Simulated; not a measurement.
**Single-point calculation, with input and output: CH₂FSi₂ (charge +1)**

CH₂FSi₂, charge +1, computed with RHF-CCSD(T), frozen core/def2-TZVPP.

The geometry comes from this level: PBE0-D4/def2-TZVP.

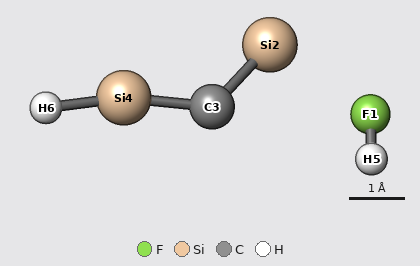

The input geometry (ball-and-stick view, seen at a tilt; atoms are numbered from 1 in the order of the input).

**Input**
```yaml
crystal:
  periodic: [false, false, false]
  atoms:
    - {symbol: F, position_ang: [-0.730595, -2.546203, 1.088426]}
    - {symbol: Si, position_ang: [-0.733194, -0.287376, 1.034099]}
    - {symbol: C, position_ang: [0.219702, -0.231940, -0.433989]}
    - {symbol: Si, position_ang: [0.706579, 1.117691, -1.214655]}
    - {symbol: H, position_ang: [-0.319430, -3.107394, 0.467645]}
    - {symbol: H, position_ang: [1.304506, 2.086753, -2.155055]}
basis:
  gaussian: {orbitals: def2-TZVPP}
total_charge: 1
correlation: {method: ccsd_t}
```

Launch command:
```bash
dft run in.yaml --threads 2 --pin off --events-out ev --progress --plain --max-ram 4352MiB
```

**Output**
```
Functional definition: HF
  name "HF"
  cite "Fock, Z. Phys. 61, 126 (1930) doi:10.1007/BF01340294"
  parent pbe
  exchange = exact_x
  correlation = 0
1054 factors; integrals over basis functions are off by at most 1.0e-3 eV
mean field evaluation 1: about -19472.6206 eV, gradient 7.0e1 eV
mean field evaluation 2: about -19472.8452 eV, gradient 7.0e1 eV
mean field evaluation 4: about -19483.1905 eV, gradient 8.9e0 eV
mean field evaluation 8: about -19483.4734 eV, gradient 8.1e-1 eV
mean field evaluation 16: about -19483.4787 eV, gradient 3.1e-6 eV
mean field evaluation 32: about -19474.9129 eV, gradient 1.2e0 eV
mean field -19483.47869449 eV, -716.0046356463 hartree, gradient 3.1e-6 eV, S^2 0.000000; 0 other end points of the search recorded, 0 dependent functions left out; unrestricted orbitals would lower it
12 core orbitals not correlated: weight in the atoms' cores, before any rotation towards them, 1.000 or more for the frozen orbitals, at most 0.000 for the correlated occupied ones
reference -19483.47869449 eV, -716.0046356463 hartree; 10, 10 occupied and 152, 152 virtual orbitals, 1054 factors
second order -16.64473881 eV of doubles, -0.00000000 eV of singles
cycle   1  -16.54110274 eV  change    1.0e-1 eV  update   1.2e-1
cycle   2  -17.05635053 eV  change   -5.2e-1 eV  update   4.4e-2
cycle   3  -17.21270551 eV  change   -1.6e-1 eV  update   2.4e-2
cycle   4  -17.20112119 eV  change    1.2e-2 eV  update   6.2e-3
cycle   5  -17.19928385 eV  change    1.8e-3 eV  update   3.2e-3
cycle   6  -17.20111008 eV  change   -1.8e-3 eV  update   9.4e-4
cycle   7  -17.20118189 eV  change   -7.2e-5 eV  update   4.3e-4
cycle   8  -17.20106683 eV  change    1.2e-4 eV  update   1.7e-4
cycle   9  -17.20112842 eV  change   -6.2e-5 eV  update   7.1e-5
cycle  10  -17.20117093 eV  change   -4.3e-5 eV  update   3.6e-5
cycle  11  -17.20112451 eV  change    4.6e-5 eV  update   1.8e-5
cycle  12  -17.20113770 eV  change   -1.3e-5 eV  update   8.9e-6
```

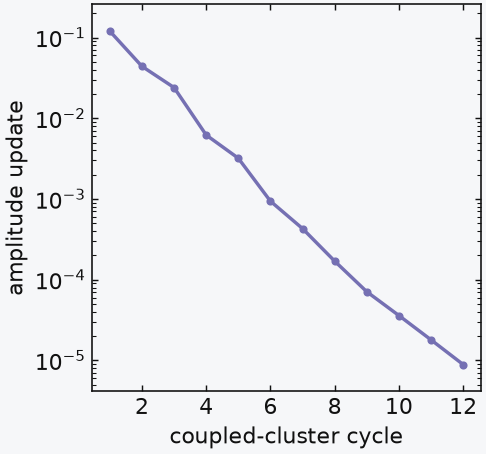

Convergence of the coupled-cluster equations: amplitude update against the coupled-cluster cycle. The residual falls at every step.

```
perturbative correction -0.86606394 eV, -0.0318272628 hartree
Total energy: -19501.54589614 eV, -716.6685930604 hartree
```

**Summary**

```tsv
quantity	value
outcome	converged
total energy	−19501.5459 eV
mean-field energy	−19483.4787 eV
CCSD correlation	−17.2011 eV
(T) correction	−0.8661 eV
T1 diagnostic	0.018
SCF solution under orbital rotations	stable within restricted orbitals
hardware	2 threads of Intel Xeon @ 2.50GHz, 11 GiB of memory available, shared host
wall time	28 s (CPU time 54 s)
peak memory	1.4 GiB
```
